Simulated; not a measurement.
# MoS₂: electron bands by PBEsol and r²SCAN

MoS₂, hexagonal, space group P6₃/mmc (No. 194); a = 3.142 Å and c = 12.581 Å. The same cell and path were run with PBEsol and r²SCAN. Each set has its zero at its own valence-band top.

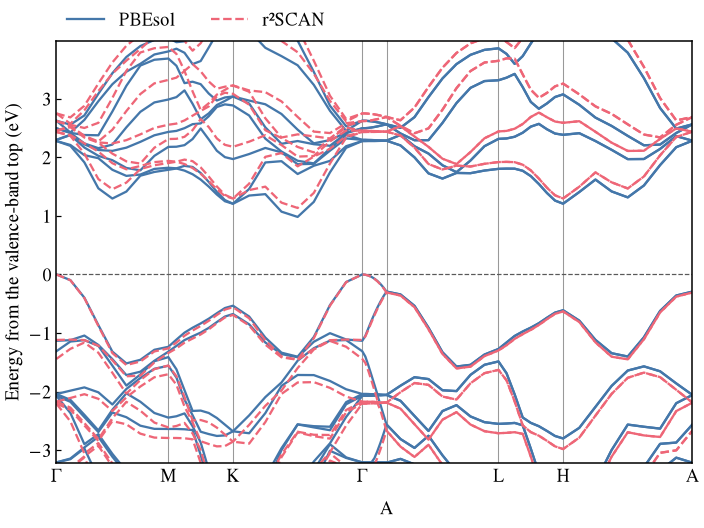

```
functional  gap on the path (eV)  smallest vertical gap (eV)  valence top                               conduction bottom
    PBEsol                  0.98                        1.74            Γ  between Γ and K (about 50 % of the way from Γ)
    r²SCAN                  1.14                        1.85            Γ  between Γ and K (about 50 % of the way from Γ)
```

r²SCAN gives the widest gap on this path, 1.14 eV, and PBEsol the narrowest, 0.98 eV: 0.16 eV apart. Both band edges stay at the same points. The run leaves out spin–orbit coupling, which splits some of these bands by up to a few tenths of an eV.

Values given without a source come from calculations.

What the underlying runs cost (SCF, dense-mesh levels and bands, from a saved state, MoS2, 6 atoms, k-mesh 9×9×2, dense mesh 18×18×4), all on 4 threads of Arm Neoverse V1, shared host:

| level | cutoff | wall time |
| --- | --- | --- |
| PBEsol | 420 eV | 6.7 s |
| r2SCAN | 500 eV | 12 s |

Each time is that of one step. Some steps read the files of earlier runs, which need not all be listed here.
